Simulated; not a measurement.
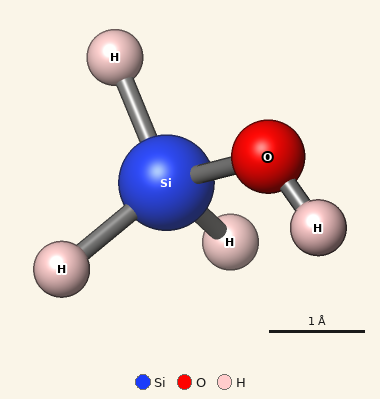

**Figure 1.** The input geometry (ball-and-stick view, seen at a tilt).

SiH$_{4}$O: geometry relaxation

System: SiH$_{4}$O.
Method: RKS PBE0-D4/def2-TZVP.

## Input file
```yaml
crystal:
  periodic: [false, false, false]
  atoms:
    - {symbol: Si, position_ang: [0.058696, 0.025002, 1.052748]}
    - {symbol: O, position_ang: [-1.265373, -0.561560, 0.279776]}
    - {symbol: H, position_ang: [0.004423, 1.498910, 1.243569]}
    - {symbol: H, position_ang: [0.126602, -0.659738, 2.362647]}
    - {symbol: H, position_ang: [1.307752, -0.271947, 0.282003]}
    - {symbol: H, position_ang: [-1.384646, -0.300149, -0.636946]}
basis:
  gaussian: {orbitals: def2-TZVP}
hamiltonian: {xc: pbe0, dispersion: d4}
relax: {f_tol: 0.005, max_steps: 200}
```

Run on 4 threads of Arm Neoverse V1, 23 GiB of memory available, shared host.

Run as:
```bash
dft run in.yaml --threads 4 --pin off --events-out ev --progress --plain --max-ram 9574MiB
```

## The program's output
```
Functional definition: PBE0
  name "PBE0"
  cite "Adamo & Barone, J. Chem. Phys. 110, 6158 (1999) doi:10.1063/1.478522"
  cite "Perdew, Burke & Ernzerhof, Phys. Rev. Lett. 77, 3865 (1996) doi:10.1103/PhysRevLett.77.3865"
  parent pbe
  parameter a = 0.25
  parameter kappa = 0.804
  parameter beta = 0.06672455060314922
  exchange = (1 - a)*pbe_x(kappa = kappa, mu = beta*pi^2/3) + a*exact_x
  correlation = pbe_c(beta = beta)
595 factors; their error is unknown
mean field evaluation 1: about -9982.2413 eV, gradient 5.0e1 eV
mean field evaluation 2: about -9974.7086 eV, gradient 8.1e1 eV
mean field evaluation 4: about -9986.1885 eV, gradient 1.1e0 eV
mean field evaluation 8: about -9986.2288 eV, gradient 1.8e-1 eV
mean field -9986.22886176 eV, -366.9871417608 hartree, gradient 4.1e-5 eV, S^2 0.000000; 0 other end points of the search recorded, 0 dependent functions left out
the calculation of the forces begins
reference -9986.22888709 eV, -366.9871426916 hartree; 13, 13 occupied and 79, 79 virtual orbitals, 595 factors
relax step   1: F+E_penalty+E_count = -9986.28190438 eV  Δ(F+E_penalty+E_count) = +0.000e0 eV  max|allowed force component| = 4.254e-1 eV/Å  Δτ_max = 0.0000 Å  (23 SCF iters, accepted)
these checks for a lower state are left out or cut short: starts, cluster_reference, orbital_swaps, neighbouring_geometries, increment
595 factors; their error is unknown
mean field evaluation 16: about -9986.1927 eV, gradient 8.0e-1 eV
mean field -9986.23199535 eV, -366.9872569178 hartree, gradient 8.5e-6 eV, S^2 0.000000; 0 other end points of the search recorded, 0 dependent functions left out
the calculation of the forces begins
reference -9986.23202071 eV, -366.9872578499 hartree; 13, 13 occupied and 79, 79 virtual orbitals, 595 factors
relax step   2: F+E_penalty+E_count = -9986.28501663 eV  Δ(F+E_penalty+E_count) = -3.112e-3 eV  max|allowed force component| = 1.373e-1 eV/Å  Δτ_max = 0.0150 Å  (28 SCF iters, accepted)
these checks for a lower state are left out or cut short: starts, cluster_reference, orbital_swaps, neighbouring_geometries, increment
595 factors; their error is unknown
mean field -9986.23268267 eV, -366.9872821766 hartree, gradient 8.5e-6 eV, S^2 0.000000; 0 other end points of the search recorded, 0 dependent functions left out
the calculation of the forces begins
reference -9986.23270805 eV, -366.9872831094 hartree; 13, 13 occupied and 79, 79 virtual orbitals, 595 factors
relax step   3: F+E_penalty+E_count = -9986.28568651 eV  Δ(F+E_penalty+E_count) = -6.699e-4 eV  max|allowed force component| = 3.389e-2 eV/Å  Δτ_max = 0.0063 Å  (28 SCF iters, accepted)
these checks for a lower state are left out or cut short: starts, cluster_reference, orbital_swaps, neighbouring_geometries, increment
595 factors; their error is unknown
mean field evaluation 32: about -9986.2332 eV, gradient 1.8e-1 eV
mean field -9986.23323932 eV, -366.9873026331 hartree, gradient 8.3e-6 eV, S^2 0.000000; 0 other end points of the search recorded, 0 dependent functions left out
the calculation of the forces begins
reference -9986.23326472 eV, -366.9873035665 hartree; 13, 13 occupied and 79, 79 virtual orbitals, 595 factors
relax step   4: F+E_penalty+E_count = -9986.28623847 eV  Δ(F+E_penalty+E_count) = -5.520e-4 eV  max|allowed force component| = 1.415e-2 eV/Å  Δτ_max = 0.0331 Å  (27 SCF iters, accepted)
these checks for a lower state are left out or cut short: starts, cluster_reference, orbital_swaps, neighbouring_geometries, increment
595 factors; their error is unknown
mean field -9986.23291318 eV, -366.9872906475 hartree, gradient 8.5e-6 eV, S^2 0.000000; 0 other end points of the search recorded, 0 dependent functions left out
the calculation of the forces begins
reference -9986.23293855 eV, -366.9872915800 hartree; 13, 13 occupied and 79, 79 virtual orbitals, 595 factors
relax step   5: F+E_penalty+E_count = -9986.28590833 eV  Δ(F+E_penalty+E_count) = +3.301e-4 eV  max|allowed force component| = 1.882e-1 eV/Å  Δτ_max = 0.0101 Å  (28 SCF iters, rejected (line search))
these checks for a lower state are left out or cut short: starts, cluster_reference, orbital_swaps, neighbouring_geometries, increment
595 factors; their error is unknown
mean field -9986.23326971 eV, -366.9873037497 hartree, gradient 8.4e-6 eV, S^2 0.000000; 0 other end points of the search recorded, 0 dependent functions left out
the calculation of the forces begins
reference -9986.23329510 eV, -366.9873046830 hartree; 13, 13 occupied and 79, 79 virtual orbitals, 595 factors
relax step   6: F+E_penalty+E_count = -9986.28626869 eV  Δ(F+E_penalty+E_count) = -3.021e-5 eV  max|allowed force component| = 6.300e-3 eV/Å  Δτ_max = 0.0051 Å  (27 SCF iters, accepted)
these checks for a lower state are left out or cut short: starts, cluster_reference, orbital_swaps, neighbouring_geometries, increment
595 factors; their error is unknown
mean field -9986.23328769 eV, -366.9873044106 hartree, gradient 8.4e-6 eV, S^2 0.000000; 0 other end points of the search recorded, 0 dependent functions left out
the calculation of the forces begins
reference -9986.23331309 eV, -366.9873053440 hartree; 13, 13 occupied and 79, 79 virtual orbitals, 595 factors
relax step   7: F+E_penalty+E_count = -9986.28628658 eV  Δ(F+E_penalty+E_count) = -1.789e-5 eV  max|allowed force component| = 9.633e-4 eV/Å  Δτ_max = 0.0063 Å  (27 SCF iters, accepted)
595 factors; their error is unknown
mean field evaluation 64: about -9986.1954 eV, gradient 2.3e-1 eV
```

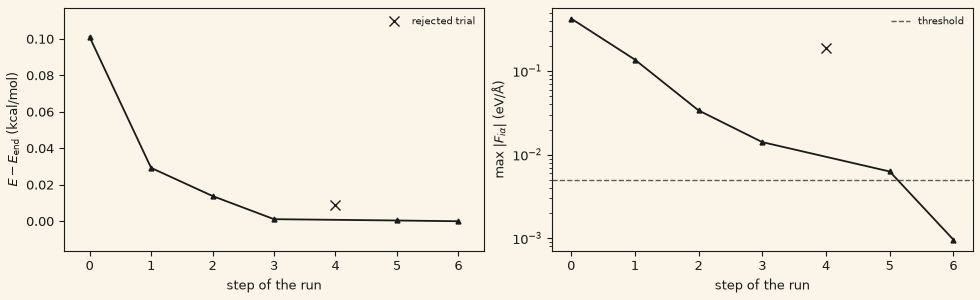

**Figure 2.** Progress of the relaxation, step by step (the first geometry is step 0 here and step 1 in the log).

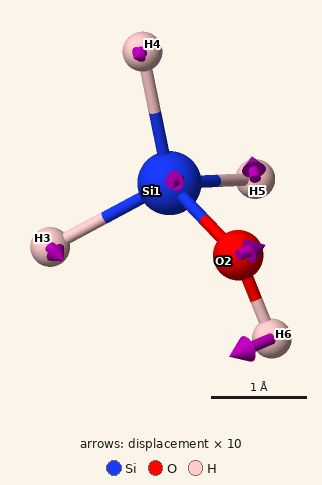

**Figure 3.** The starting structure with the displacements as pink arrows, magnified 10 times (ball-and-stick view, seen at a tilt). The two geometries are laid on each other by the best rigid fit. Over 6 geometry steps the energy falls by 0.10 kcal/mol. Largest force component: 0.43 eV/Å at the start, 0.00096 eV/Å at the end. The line search rejected the trial step at point 4 (counted from 0) and went back. The largest move after the best rigid fit is that of H6, 0.057 Å. Largest moves by element: H 0.057 Å, O 0.034 Å, Si 0.024 Å. Distances before and after: Si1–H5 1.497 → 1.489 Å, Si1–O2 1.642 → 1.648 Å. (Atoms are counted from 1 in the order of the input.)

```
mean field -9986.23328769 eV, -366.9873044106 hartree, gradient 4.4e-5 eV, S^2 0.000000; 1 other end points of the search recorded, 0 dependent functions left out
the calculation of the forces begins
reference -9986.23331309 eV, -366.9873053440 hartree; 13, 13 occupied and 79, 79 virtual orbitals, 595 factors
Total energy: -9986.28631197 eV, -366.9892530171 hartree
Atom 0 at     0.079885     0.016232     1.044459 Å, force    -0.000515     0.000785    -0.000636 eV/Å
Atom 1 at    -1.243178    -0.584213     0.267069 Å, force     0.000631    -0.000963     0.000447 eV/Å
Atom 2 at    -0.011908     1.491140     1.226634 Å, force     0.000111     0.000128     0.000119 eV/Å
Atom 3 at     0.113332    -0.652317     2.364923 Å, force    -0.000135    -0.000196     0.000288 eV/Å
Atom 4 at     1.334873    -0.274839     0.297964 Å, force     0.000398    -0.000358     0.000048 eV/Å
Atom 5 at    -1.425550    -0.265486    -0.617252 Å, force    -0.000490     0.000604    -0.000266 eV/Å
Dipole moment:     0.036408     0.149700    -0.236560 e Å
```

## Trajectory as extended XYZ (Å, eV, eV/Å), 7 frames, from step=1 to step=7
```
6
Properties=species:S:1:pos:R:3:forces:R:3 step=1 energy=-9986.28190
Si    0.0587    0.0250    1.0527    0.4254  -0.0212  -0.0291
O    -1.2654   -0.5616    0.2798   -0.1705   0.0168  -0.2252
H     0.0044    1.4989    1.2436   -0.0636   0.0201   0.0240
H     0.1266   -0.6597    2.3626   -0.0611   0.0147   0.0284
H     1.3078   -0.2719    0.2820   -0.1077   0.0245   0.0569
H    -1.3846   -0.3001   -0.6369   -0.0225  -0.0549   0.1449
6
Properties=species:S:1:pos:R:3:forces:R:3 step=2 energy=-9986.28502
Si    0.0717    0.0211    1.0463    0.1373   0.0359   0.0738
O    -1.2618   -0.5606    0.2801   -0.0727  -0.0172  -0.1191
H    -0.0037    1.4938    1.2492    0.0023   0.0112  -0.0194
H     0.1166   -0.6513    2.3645    0.0026  -0.0171  -0.0056
H     1.3150   -0.2748    0.2764   -0.0385   0.0093   0.0311
H    -1.3903   -0.2975   -0.6327   -0.0310  -0.0221   0.0392
6
Properties=species:S:1:pos:R:3:forces:R:3 step=3 energy=-9986.28569
Si    0.0740    0.0213    1.0472    0.0103   0.0136   0.0339
O    -1.2605   -0.5633    0.2779    0.0046  -0.0011  -0.0236
H    -0.0036    1.4953    1.2445    0.0016  -0.0039  -0.0068
H     0.1171   -0.6544    2.3642   -0.0006  -0.0018  -0.0064
H     1.3161   -0.2737    0.2815    0.0086  -0.0024   0.0012
H    -1.3958   -0.2946   -0.6314   -0.0246  -0.0045   0.0018
6
Properties=species:S:1:pos:R:3:forces:R:3 step=4 energy=-9986.28624
Si    0.0787    0.0181    1.0452    0.0040   0.0023   0.0002
O    -1.2472   -0.5786    0.2699   -0.0023   0.0020  -0.0141
H    -0.0086    1.4930    1.2319   -0.0009  -0.0059  -0.0027
H     0.1134   -0.6534    2.3642    0.0010   0.0015  -0.0007
H     1.3313   -0.2742    0.2943   -0.0045   0.0008   0.0032
H    -1.4201   -0.2745   -0.6217    0.0026  -0.0007   0.0141
6
Properties=species:S:1:pos:R:3:forces:R:3 step=5 energy=-9986.28591 accepted=F
Si    0.0794    0.0158    1.0452   -0.0207  -0.0013  -0.0184
O    -1.2439   -0.5825    0.2657    0.0471  -0.0635   0.1882
H    -0.0118    1.4900    1.2263   -0.0011   0.0151   0.0072
H     0.1143   -0.6521    2.3657   -0.0049  -0.0049   0.0006
H     1.3327   -0.2742    0.2973    0.0162  -0.0077  -0.0044
H    -1.4233   -0.2664   -0.6164   -0.0366   0.0624  -0.1734
6
Properties=species:S:1:pos:R:3:forces:R:3 step=6 energy=-9986.28627
Si    0.0793    0.0173    1.0448    0.0022   0.0011  -0.0001
O    -1.2453   -0.5811    0.2686   -0.0015  -0.0001  -0.0060
H    -0.0100    1.4922    1.2296   -0.0006  -0.0026  -0.0015
H     0.1134   -0.6529    2.3645    0.0004   0.0007  -0.0002
H     1.3329   -0.2745    0.2960   -0.0018   0.0003   0.0015
H    -1.4227   -0.2706   -0.6197    0.0014   0.0006   0.0063
6
Properties=species:S:1:pos:R:3:forces:R:3 step=7 energy=-9986.28629
Si    0.0799    0.0162    1.0445   -0.0005   0.0008  -0.0006
O    -1.2432   -0.5842    0.2671    0.0006  -0.0010   0.0004
H    -0.0119    1.4911    1.2266    0.0001   0.0001   0.0001
H     0.1133   -0.6523    2.3649   -0.0001  -0.0002   0.0003
H     1.3349   -0.2748    0.2980    0.0004  -0.0004   0.0000
H    -1.4256   -0.2655   -0.6173   -0.0005   0.0006  -0.0003
```

## Results in brief

- outcome: converged
- total energy: −9986.2863 eV
- mean-field energy: −9986.2333 eV
- dispersion energy: −0.0530 eV
- SCF solution under orbital rotations: stable
- largest force (length of the vector) at the end: 0.001 eV/Å
- dipole moment: 1.36 D
- wall time: 4.3 s (CPU time 15 s)
- peak memory: 0.47 GiB
